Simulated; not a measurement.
# Charge state +1 of Li_i (void) in MgF2 (P4_2/mnm)

Wanted: the geometry of Li_i (void) at charge +1 in MgF2 (P4_2/mnm), and the states that it brings. We take a cell of 72 host atoms with 1 Li put in.

Calculated with an electronic-structure code; plane-wave PAW DFT, PBEsol; relaxation and single points of a defect supercell at fixed charge in a uniform background.

### Step 1. The structure

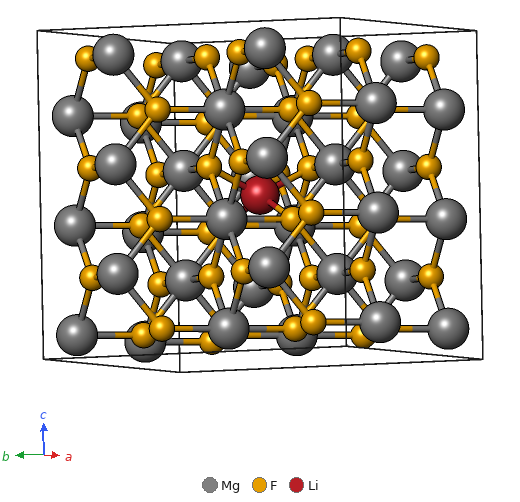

Start, viewed from a free direction; magnesium grey, fluorine orange, lithium red. Some periodic images of atoms are drawn too.

The cell holds 73 atoms: 24 Mg, 48 F and 1 Li. Its edges and angles: a = 9.279 Å, b = 9.279 Å, c = 9.191 Å, α = 90.0°, β = 90.0°, γ = 90.0°. It derives from MgF2 (space group P4_2/mnm). Nearest the centre at fractional (0.000, 0.250, 0.250): Li73 at 0.00 Å, F6 at 1.84 Å, F45 at 1.84 Å, F40 at 1.84 Å, F11 at 1.84 Å, Mg26 at 2.44 Å, Mg8 at 2.44 Å, Mg37 at 2.44 Å. The cell carries charge +1.

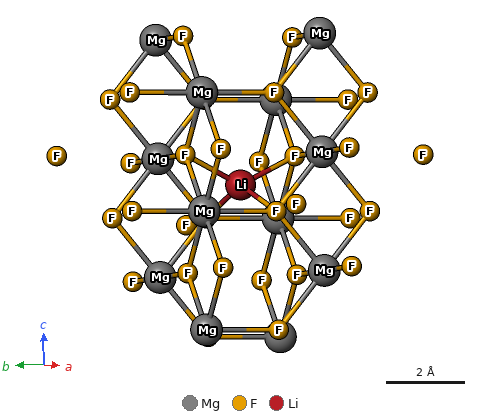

The atoms within 5 Å of the centre. Bonds to atoms that aren't drawn are left out.

The host's dielectric constants go in as inputs: (2.03, 2.03, 2.06) for the electrons alone, (5.73, 5.73, 4.84) with the ions, from a response run on this crystal (DFPT, PBEsol) at that run's own cell.

The cell's shortest repeat is 9.2 Å.

### Step 2. Geometry, PBEsol

Random displacements of about 0.05 Å break the site symmetry at the start, so that the relaxation can reach a distorted minimum if there is one. Forces are taken at one point at (¼, ¼, ¼). The cell holds 1 electron fewer than the neutral one, with a uniform background that keeps it neutral on the whole.

qp1.relax/input.yaml reads:

```yaml
crystal:
  lattice:
    - [9.27873723, 0.0, 0.0]
    - [0.0, 9.27873723, 0.0]
    - [0.0, 0.0, 9.19092355]
  atoms:
    - { symbol: Mg, position: [0.25, 0.25, 0.16666667] }
    - { symbol: Mg, position: [0.0, 0.0, 0.0] }
    - { symbol: F, position: [0.34826869, 0.34826869, 0.0] }
    - { symbol: F, position: [0.40173131, 0.09826869, 0.16666667] }
    - { symbol: F, position: [0.15173131, 0.15173131, 0.0] }
    - { symbol: F, position: [0.09826869, 0.40173131, 0.16666667] }
    - { symbol: Mg, position: [0.25, 0.25, 0.5] }
    - { symbol: Mg, position: [0.0, 0.0, 0.33333333] }
    - { symbol: F, position: [0.34826869, 0.34826869, 0.33333333] }
    - { symbol: F, position: [0.40173131, 0.09826869, 0.5] }
    - { symbol: F, position: [0.15173131, 0.15173131, 0.33333333] }
    - { symbol: F, position: [0.09826869, 0.40173131, 0.5] }
    - { symbol: Mg, position: [0.25, 0.25, 0.83333333] }
    - { symbol: Mg, position: [0.0, 0.0, 0.66666667] }
    - { symbol: F, position: [0.34826869, 0.34826869, 0.66666667] }
    - { symbol: F, position: [0.40173131, 0.09826869, 0.83333333] }
    - { symbol: F, position: [0.15173131, 0.15173131, 0.66666667] }
    - { symbol: F, position: [0.09826869, 0.40173131, 0.83333333] }
    - { symbol: Mg, position: [0.25, 0.75, 0.16666667] }
    - { symbol: Mg, position: [0.0, 0.5, 0.0] }
    - { symbol: F, position: [0.34826869, 0.84826869, 0.0] }
    - { symbol: F, position: [0.40173131, 0.59826869, 0.16666667] }
    - { symbol: F, position: [0.15173131, 0.65173131, 0.0] }
    - { symbol: F, position: [0.09826869, 0.90173131, 0.16666667] }
    - { symbol: Mg, position: [0.25, 0.75, 0.5] }
    - { symbol: Mg, position: [0.0, 0.5, 0.33333333] }
    - { symbol: F, position: [0.34826869, 0.84826869, 0.33333333] }
    - { symbol: F, position: [0.40173131, 0.59826869, 0.5] }
    - { symbol: F, position: [0.15173131, 0.65173131, 0.33333333] }
    - { symbol: F, position: [0.09826869, 0.90173131, 0.5] }
    - { symbol: Mg, position: [0.25, 0.75, 0.83333333] }
    - { symbol: Mg, position: [0.0, 0.5, 0.66666667] }
    - { symbol: F, position: [0.34826869, 0.84826869, 0.66666667] }
    - { symbol: F, position: [0.40173131, 0.59826869, 0.83333333] }
    - { symbol: F, position: [0.15173131, 0.65173131, 0.66666667] }
    - { symbol: F, position: [0.09826869, 0.90173131, 0.83333333] }
    - { symbol: Mg, position: [0.75, 0.25, 0.16666667] }
    - { symbol: Mg, position: [0.5, 0.0, 0.0] }
    - { symbol: F, position: [0.84826869, 0.34826869, 0.0] }
    - { symbol: F, position: [0.90173131, 0.09826869, 0.16666667] }
    - { symbol: F, position: [0.65173131, 0.15173131, 0.0] }
    - { symbol: F, position: [0.59826869, 0.40173131, 0.16666667] }
    - { symbol: Mg, position: [0.75, 0.25, 0.5] }
    - { symbol: Mg, position: [0.5, 0.0, 0.33333333] }
    - { symbol: F, position: [0.84826869, 0.34826869, 0.33333333] }
    - { symbol: F, position: [0.90173131, 0.09826869, 0.5] }
    - { symbol: F, position: [0.65173131, 0.15173131, 0.33333333] }
    - { symbol: F, position: [0.59826869, 0.40173131, 0.5] }
    - { symbol: Mg, position: [0.75, 0.25, 0.83333333] }
    - { symbol: Mg, position: [0.5, 0.0, 0.66666667] }
    - { symbol: F, position: [0.84826869, 0.34826869, 0.66666667] }
    - { symbol: F, position: [0.90173131, 0.09826869, 0.83333333] }
    - { symbol: F, position: [0.65173131, 0.15173131, 0.66666667] }
    - { symbol: F, position: [0.59826869, 0.40173131, 0.83333333] }
    - { symbol: Mg, position: [0.75, 0.75, 0.16666667] }
    - { symbol: Mg, position: [0.5, 0.5, 0.0] }
    - { symbol: F, position: [0.84826869, 0.84826869, 0.0] }
    - { symbol: F, position: [0.90173131, 0.59826869, 0.16666667] }
    - { symbol: F, position: [0.65173131, 0.65173131, 0.0] }
    - { symbol: F, position: [0.59826869, 0.90173131, 0.16666667] }
    - { symbol: Mg, position: [0.75, 0.75, 0.5] }
    - { symbol: Mg, position: [0.5, 0.5, 0.33333333] }
    - { symbol: F, position: [0.84826869, 0.84826869, 0.33333333] }
    - { symbol: F, position: [0.90173131, 0.59826869, 0.5] }
    - { symbol: F, position: [0.65173131, 0.65173131, 0.33333333] }
    - { symbol: F, position: [0.59826869, 0.90173131, 0.5] }
    - { symbol: Mg, position: [0.75, 0.75, 0.83333333] }
    - { symbol: Mg, position: [0.5, 0.5, 0.66666667] }
    - { symbol: F, position: [0.84826869, 0.84826869, 0.66666667] }
    - { symbol: F, position: [0.90173131, 0.59826869, 0.83333333] }
    - { symbol: F, position: [0.65173131, 0.65173131, 0.66666667] }
    - { symbol: F, position: [0.59826869, 0.90173131, 0.83333333] }
    - { symbol: Li, position: [0.0, 0.25, 0.25] }
  host:
    repeats: [2, 2, 3]
    atoms:
      - { symbol: Mg, position: [0.5, 0.5, 0.5] }
      - { symbol: Mg, position: [0.0, 0.0, 0.0] }
      - { symbol: F, position: [0.69653738, 0.69653738, 0.0] }
      - { symbol: F, position: [0.80346262, 0.19653738, 0.5] }
      - { symbol: F, position: [0.30346262, 0.30346262, 0.0] }
      - { symbol: F, position: [0.19653738, 0.80346262, 0.5] }
total_charge: 1
basis:
  ecutwfc: 420
  xc_grid: 2
hamiltonian:
  xc: pbesol
  pseudopotentials: { kind: paw, paw: { folder: soft_1 }, xc_functional: pbe }
kpoints:
  mp_grid: { grid: [1, 1, 1], shift: [0.25, 0.25, 0.25] }
scf:
  occupations: { method: fixed }
  max_iter: 100
output:
  forces: true
  charged_corrections:
    epsilon: [2.03, 2.03, 2.06]
    static_epsilon: [5.73, 5.73, 4.84]
    defect_position: [0.0, 0.25, 0.25]
relax:
  f_tol: 0.02
  max_steps: 80
  random_displacement: { amplitude: 0.05, seed: 8358 }
checkpoint:
  write: "../qp1.relax.run"
  compress: false
  write_wavefunctions: true
  write_every: 100000
```

Run with:

```
> dft run input.yaml --threads 4 --pin off --max-ram 7536MiB --backend cpu --events-out ev --progress --plain --runs-dir out
```

Numbers of over 12 decimals in the logs are rounded to 6 here.

The log of the run:

```text
[... repeated set-up lines and file paths are left out, and long positions are rounded to six places ...]
Engine: dft, aarch64-unknown-linux-gnu
Pseudopotentials: kind: paw
Pseudopotential: Mg, paw, valence charge 10, recommended cutoff 420 eV (normal), soft_1/Mg.paw
Pseudopotential: F, paw, valence charge 7, recommended cutoff 420 eV (normal), soft_1/F.paw
Pseudopotential: Li, paw, valence charge 3, recommended cutoff 420 eV (normal), soft_1/Li.paw
Functional definition: PBEsol
  exchange = pbesol_x
  correlation = pbesol_c
Crystal: 73 atoms, lattice volume = 791.292 Å³
Basis set: ecut = 420 eV, 15483 PW (Γ), exchange–correlation on 128×128×128 points (8 copies of the dense FFT grid, shifted against one another)
Bands: 362, of which v1, the nominal top of the filled ones, is band 289 counted from 1 (288 counted from 0)
Symmetry: 1 space group operations
k-points: 1
Non-local potential: Mg, projectors of the file, l = 0: 3, l = 1: 2, l = 2: 1
Non-local potential: F, projectors of the file, l = 0: 2, l = 1: 2, l = 2: 1
Non-local potential: Li, projectors of the file, l = 0: 3, l = 1: 2, l = 2: 1
PAW form: soft (Blöchl's): semilocal exchange-correlation on the pseudo side does not see the compensation charge
PAW frozen core: Mg, regenerated for the run's functional, and the local potential with it (the file was generated under x = pbe(κ = 0.804, μ = 0.219515), c = pbe(β = 0.066725))
PAW frozen core: F, regenerated for the run's functional, and the local potential with it (the file was generated under x = pbe(κ = 0.804, μ = 0.219515), c = pbe(β = 0.066725))
PAW one-centre angular grid: Mg, 110 points (default); XC on 64 Gauss nodes
PAW one-centre angular grid: F, 110 points (default); XC on 64 Gauss nodes
PAW one-centre angular grid: Li, 110 points (default); XC on 64 Gauss nodes
Initial density: superposition of atomic densities (chi_scale 0.1, normalization cell, long waves kept (reshape's long-wave potential 0.26 eV rms))
Initial wavefunctions: pseudopotential atomic-orbital guess
Functional: x = pbesol(κ = 0.804, μ = 0.123457), c = pbesol(β = 0.046)
SCF iter   1: F=—  HF=-84666.203764 eV  |F-HF|=—  |Δ(HF+E_count)|=         —  Δρ=1.18e-1  dr2=7.48e1  ethr=3.10e-3  ⟨swp⟩=5.0  Hψ=1075  notcnv=0  defer=69
preconditioner: auto → Resta (q_TF=auto, 2.589 Å⁻¹)  ε∞=3.0  [insulator: Δε(μ)=5.544 eV  Ē_g=18.327 eV  n_scr=250 (ndim 8)  ℏωp=25.9 eV  f_vac=0.003  ε∞_Penn≈3.0]
SCF iter   2: F=—  HF=-84643.623020 eV  |F-HF|=—  |Δ(HF+E_count)|=    2.26e1  Δρ=5.00e-2  dr2=1.70e1  ethr=3.10e-3  ⟨swp⟩=3.0  Hψ=657  notcnv=0  defer=70
SCF iter   3: F=—  HF=-84640.235832 eV  |F-HF|=—  |Δ(HF+E_count)|=    3.39e0  Δρ=1.93e-2  dr2=3.02e0  ethr=2.93e-3  ⟨swp⟩=2.0  Hψ=561  notcnv=0  defer=69
SCF iter   4: F=—  HF=-84639.513240 eV  |F-HF|=—  |Δ(HF+E_count)|=   7.23e-1  Δρ=4.29e-3  dr2=1.75e-1  ethr=5.23e-4  ⟨swp⟩=3.0  Hψ=586  notcnv=0  defer=71
SCF iter   5: F=—  HF=-84639.519633 eV  |F-HF|=—  |Δ(HF+E_count)|=   6.39e-3  Δρ=1.43e-3  dr2=1.16e-2  ethr=3.02e-5  ⟨swp⟩=3.0  Hψ=677  notcnv=0  defer=71
SCF iter   6: F=—  HF=-84639.531066 eV  |F-HF|=—  |Δ(HF+E_count)|=   1.14e-2  Δρ=9.20e-4  dr2=3.65e-3  ethr=2.00e-6  ⟨swp⟩=2.0  Hψ=487  notcnv=0  defer=71
SCF iter   7: F=—  HF=-84639.532451 eV  |F-HF|=—  |Δ(HF+E_count)|=   1.38e-3  Δρ=1.51e-4  dr2=1.11e-4  ethr=6.31e-7  ⟨swp⟩=2.0  Hψ=487  notcnv=0  defer=71
SCF iter   8: F=—  HF=-84639.532675 eV  |F-HF|=—  |Δ(HF+E_count)|=   2.24e-4  Δρ=3.43e-5  dr2=5.53e-6  ethr=1.92e-8  ⟨swp⟩=2.0  Hψ=485  notcnv=0  defer=71
SCF iter   9: F=-84639.532678 eV  HF=-84639.532679 eV  |F-HF|=8.65e-7  |Δ(HF+E_count)|=   3.46e-6  Δρ=2.05e-5  dr2=1.84e-6  ethr=9.57e-10  ⟨swp⟩=4.0  Hψ=997  notcnv=0
SCF 1 converged in 9 iterations: F = -84639.532678 eV  dr2 = 1.84e-6
  greatest PAW one-centre occupation: 1.000 electrons in one spin orbital (limit 2), on the Li atom at site 72 (counted from 0), in its partial waves of l = 0
relax step   1: F+E_penalty+E_count = -84639.53267808 eV  Δ(F+E_penalty+E_count) = +0.000e0 eV  max|allowed force component| = 2.838e0 eV/Å  Δτ_max = 0.0000 Å  (9 SCF iters, dr2 threshold 1.00e-5 eV, accepted)
[... the SCF cycles and remarks between the steps are left out from here to the last step ...]
relax step   2: F+E_penalty+E_count = -84640.70062932 eV  Δ(F+E_penalty+E_count) = -1.168e0 eV  max|allowed force component| = 1.761e0 eV/Å  Δτ_max = 0.0706 Å  (5 SCF iters, dr2 threshold 1.00e-4 eV, accepted)
relax step   3: F+E_penalty+E_count = -84641.33648225 eV  Δ(F+E_penalty+E_count) = -6.359e-1 eV  max|allowed force component| = 9.477e-1 eV/Å  Δτ_max = 0.1675 Å  (6 SCF iters, dr2 threshold 1.00e-4 eV, accepted)
relax step   4: F+E_penalty+E_count = -84641.47124446 eV  Δ(F+E_penalty+E_count) = -1.348e-1 eV  max|allowed force component| = 1.250e-1 eV/Å  Δτ_max = 0.1266 Å  (5 SCF iters, dr2 threshold 1.00e-4 eV, accepted)
relax step   5: F+E_penalty+E_count = -84641.48655808 eV  Δ(F+E_penalty+E_count) = -1.531e-2 eV  max|allowed force component| = 4.100e-2 eV/Å  Δτ_max = 0.1270 Å  (6 SCF iters, dr2 threshold 9.77e-7 eV, accepted)
relax step   6: F+E_penalty+E_count = -84641.49778588 eV  Δ(F+E_penalty+E_count) = -1.123e-2 eV  max|allowed force component| = 5.083e-2 eV/Å  Δτ_max = 0.1453 Å  (7 SCF iters, accepted)
relax step   7: F+E_penalty+E_count = -84641.50195682 eV  Δ(F+E_penalty+E_count) = -4.171e-3 eV  max|allowed force component| = 8.074e-2 eV/Å  Δτ_max = 0.0655 Å  (7 SCF iters, accepted)
relax step   8: F+E_penalty+E_count = -84641.51956511 eV  Δ(F+E_penalty+E_count) = -1.761e-2 eV  max|allowed force component| = 3.328e-2 eV/Å  Δτ_max = 0.2000 Å  (6 SCF iters, dr2 threshold 6.52e-6 eV, accepted)
relax step   9: F+E_penalty+E_count = -84641.52274396 eV  Δ(F+E_penalty+E_count) = -3.179e-3 eV  max|allowed force component| = 8.732e-3 eV/Å  Δτ_max = 0.0905 Å  (7 SCF iters, accepted)
SCF iter   1: F=—  HF=-84641.520511 eV  |F-HF|=—  |Δ(HF+E_count)|=         —  Δρ=7.59e-4  dr2=2.31e-3  ethr=4.72e-6  ⟨swp⟩=5.0  Hψ=760  notcnv=0  defer=71
SCF iter   2: F=—  HF=-84641.520917 eV  |F-HF|=—  |Δ(HF+E_count)|=   4.07e-4  Δρ=4.07e-4  dr2=7.21e-4  ethr=3.99e-7  ⟨swp⟩=2.0  Hψ=387  notcnv=0  defer=70
SCF iter   3: F=—  HF=-84641.521088 eV  |F-HF|=—  |Δ(HF+E_count)|=   1.70e-4  Δρ=6.91e-5  dr2=2.31e-5  ethr=1.25e-7  ⟨swp⟩=2.0  Hψ=525  notcnv=0  defer=69
SCF iter   4: F=—  HF=-84641.522782 eV  |F-HF|=—  |Δ(HF+E_count)|=   1.69e-3  Δρ=2.57e-5  dr2=3.06e-6  ethr=3.99e-9  ⟨swp⟩=2.0  Hψ=558  notcnv=0  defer=69
SCF iter   5: F=—  HF=-84641.522783 eV  |F-HF|=—  |Δ(HF+E_count)|=   9.73e-7  Δρ=5.87e-6  dr2=2.23e-7  ethr=5.29e-10  ⟨swp⟩=2.0  Hψ=543  notcnv=0  defer=69
SCF iter   6: F=-84641.522783 eV  HF=-84641.522783 eV  |F-HF|=2.02e-9  |Δ(HF+E_count)|=   1.17e-7  Δρ=1.68e-6  dr2=1.60e-8  ethr=1.73e-11  ⟨swp⟩=4.0  Hψ=993  notcnv=0
SCF 10 converged in 6 iterations: F = -84641.522783 eV  dr2 = 1.60e-8
relax step  10: F+E_penalty+E_count = -84641.52278262 eV  Δ(F+E_penalty+E_count) = -3.866e-5 eV  max|allowed force component| = 1.457e-2 eV/Å  Δτ_max = 0.0312 Å  (6 SCF iters, accepted)
NSCF: frozen V_eff on 1 k-points
the band table was solved once a step of the walk had ended and its energy, with any forces and stress, was formed, with the checks that follow a solve (1509 applications of the Hamiltonian). They found nothing against the state; [...]
SCF converged after 6 iterations
Free energy (F): -84641.522783 eV
Harris-Foulkes:  -84641.522783 eV  (|F-HF|=2.02e-9)
Internal energy: -84641.522783 eV  (E = F + TS)
E sigma→0 (E₀):  -84641.522783 eV
Fermi energy:    2.225541 eV
--- Per-component energies (eV) ---
  E_band       = -9922.829639
  E_kinetic    = 11259.060739
  E_local      = -66216.007376  (includes V_loc(G=0)·N_el)
  E_nonlocal   = 8866.669404
  E_hartree    = 23131.832338
  E_xc         = -4311.007064
  E_vxc        = -5568.351183  (∫ρ·V_xc dr)
  E_paw        = -16496.636648  (= ΣΔE_a)
  E_vpaw       = -4527.895622  (= ΣTr[D̂ρ^β])
  E_aug_tail   = 0.030267  (compensation charges beyond the density's cutoff)
  E_ewald      = -40878.914387
  E_core_change = 3.449944  (= ΣΔE_core)
  E_smearing   = -0.000000  (= −TS)
  E_closure    = -0.000000  (closes the sum)
  E_deformation_potential = 13.039035  (in the stress; not in F)
  Σ components = -84641.522783   (vs F -84641.522783, Δ=0.00e0)
--- Forces (eV/Å), atoms counted from 1 ---
  atom   1  Mg    -0.00460980     0.00082454     0.00705863
  atom   2  Mg    -0.00048886     0.00140472    -0.00062460
  [... 3 atoms left out ...]
  atom   6  F      0.01010455     0.01340858    -0.00400013
  [... 1 atom left out ...]
  atom   8  Mg    -0.00135512     0.00618175    -0.00318752
  [... 2 atoms left out ...]
  atom  11  F     -0.00076150    -0.00048243     0.00204624
  atom  12  F      0.00090656     0.00483037     0.00804684
  [... 13 atoms left out ...]
  atom  26  Mg    -0.00128075    -0.00629822    -0.00426528
  [... 10 atoms left out ...]
  atom  37  Mg     0.00483317    -0.00006980     0.00805797
  [... 2 atoms left out ...]
  atom  40  F     -0.00753877    -0.01456563    -0.00586717
  [... 4 atoms left out ...]
  atom  45  F      0.00048541     0.00128718     0.00305196
  [... 27 atoms left out ...]
  atom  73  Li    -0.00200864     0.00064969    -0.00530471
  max |Σ_I F_I| component: 8.18e-5 eV/Å
--- Charged-cell corrections in eV (Makov–Payne, q = +1.000 e, ε = [5.730, 5.730, 4.840]) ---
  F (periodic)     = -84641.522783  (uncorrected; the corrections below are reported, never added to it)
  E_corr1          = +0.406973  (monopole, q²α_M/2ε̄L, of the cell on which ε is isotropic)
  F Makov-Payne    = -84641.115810  (F + E_corr1; no measured alignment; for a localised charge, not one spread in a band: unchecked)
  no potential alignment in this run, which stands beside a crystal: run the host's input off dft write-host-input, and read the two finished runs by dft place-levels (neither reads a slab, a wire or a sheet, whose cell leaves a vacuum)
--- Band table (eV) ---
  k-point 0: bands = ["-68.4268", "-68.4266", "-68.2690", "-68.2683", [... 354 left out ...] "17.8905", "17.9147", "17.9598", "17.9922"]
--- Relaxed structure (10 steps of the walk, 10 accepted, 0 SCFs on fresh bases) ---
  F+E_penalty+E_count = -84641.52278262 eV   max|allowed force component| = 1.457e-2 eV/Å
  atoms:
    - { symbol: Mg, position: [0.259517, 0.250065, 0.163220] }
    - { symbol: Mg, position: [0.001613, 0.002460, -0.001144] }
    [... 3 atoms left out ...]
    - { symbol: F, position: [0.086781, 0.388766, 0.181227] }
    [... 1 atom left out ...]
    - { symbol: Mg, position: [0.007315, -0.023542, 0.332559] }
    [... 2 atoms left out ...]
    - { symbol: F, position: [0.161166, 0.141570, 0.332665] }
    - { symbol: F, position: [0.087061, 0.388996, 0.483912] }
    [... 13 atoms left out ...]
    - { symbol: Mg, position: [-0.005621, 0.522807, 0.332561] }
    [... 10 atoms left out ...]
    - { symbol: Mg, position: [0.742168, 0.249203, 0.163213] }
    [... 2 atoms left out ...]
    - { symbol: F, position: [0.914875, 0.110496, 0.181261] }
    [... 4 atoms left out ...]
    - { symbol: F, position: [0.840549, 0.357673, 0.332654] }
    [... 27 atoms left out ...]
    - { symbol: Li, position: [0.000873, 0.249629, 0.333276] }
```

The job ended after 2.1 min (4 threads of Arm Neoverse V1, shared host; peak memory 1.8 GiB; 7.9 min of CPU time).

Relaxation path:

```csv
step,energy less that of the first step (eV),largest force component (eV/Å)
1,0.0000,2.8384
2,-1.1680,1.7612
3,-1.8038,0.9477
4,-1.9386,0.1250
5,-1.9539,0.0410
6,-1.9651,0.0508
7,-1.9693,0.0807
8,-1.9869,0.0333
9,-1.9901,0.0087
10,-1.9901,0.0146
```

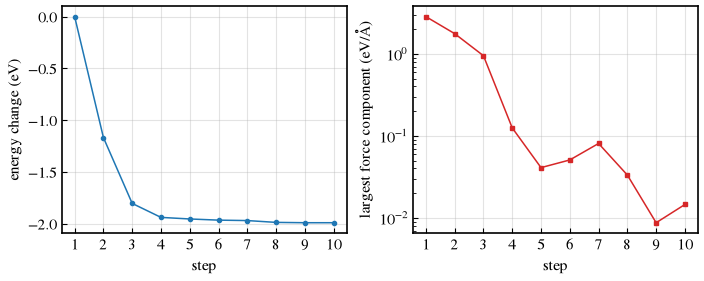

Energy and largest force along the relaxation.

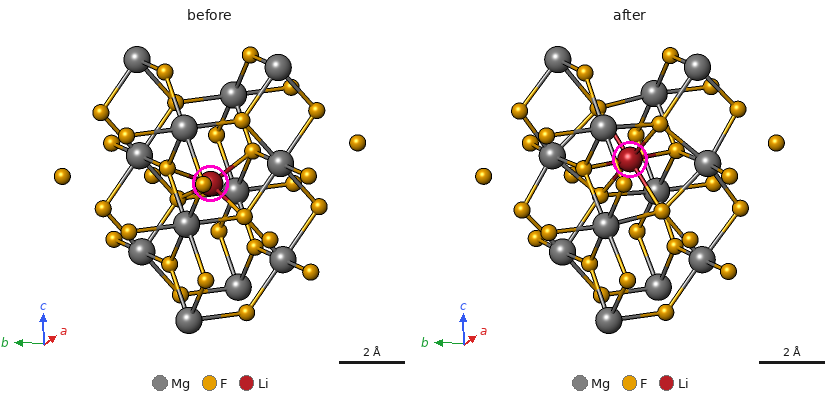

Before and after: the atoms that start within 5 Å of the centre. Li73, which moves most, is ringed if it is among them. Bonds to atoms that aren't drawn are left out.

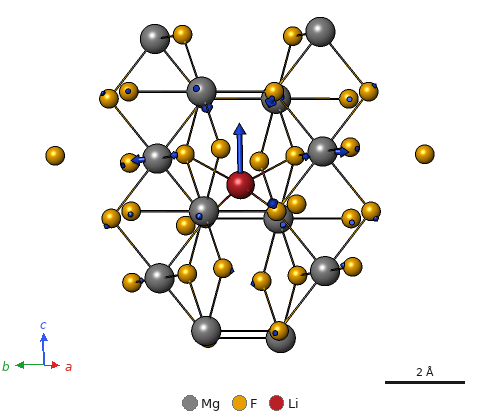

Displacements in the relaxation from the typed sites near the centre, exaggerated, the mean shift taken out; the longest in the cell stands for 0.76 Å. Bonds to atoms that aren't drawn are left out.

The atoms that moved most (Å, from the sites as typed, ahead of the random displacement, the mean shift of all atoms taken out):

```csv
atom,dx,dy,dz,length
Li73,0.000,0.000,0.762,0.762
Mg8,0.060,-0.215,-0.011,0.224
Mg26,-0.060,0.215,-0.011,0.223
F46,0.112,0.115,-0.152,0.221
F12,-0.112,-0.115,-0.152,0.221
F6,-0.114,-0.117,0.130,0.209
F40,0.114,0.117,0.130,0.209
F11,0.080,-0.091,-0.010,0.121
```

The largest force component ends at 0.0146 eV/Å, within the tolerance of 0.02 eV/Å. The energy fell by 1.99 eV, counted from the randomly displaced start.

Neighbours of Li73 at the end:

| atom | distance (Å) |
| --- | --- |
| F11 | 1.794 |
| F45 | 1.794 |
| F46 | 2.056 |
| F12 | 2.056 |
| F6 | 2.063 |
| F40 | 2.063 |
| Mg8 | 2.535 |
| Mg26 | 2.535 |

(Continued in part 2 of 2.)

[Logs are printed without paths, hosts, clocks, repeated set-up lines and the standing remarks that a program may print on its own settings, such as how far it seeks lower states.]

[Hosts, paths, dates, database ids (printed as entryN), source tags and the programs' standing remarks are cut or masked in the printed files.]

[A defect's name tells the site on which it was built; relaxed atoms can leave that site.]

[For some hosts the program warned that the k-mesh of the response run may be too coarse for force constants and the static dielectric constant; such warnings are not shown here.]
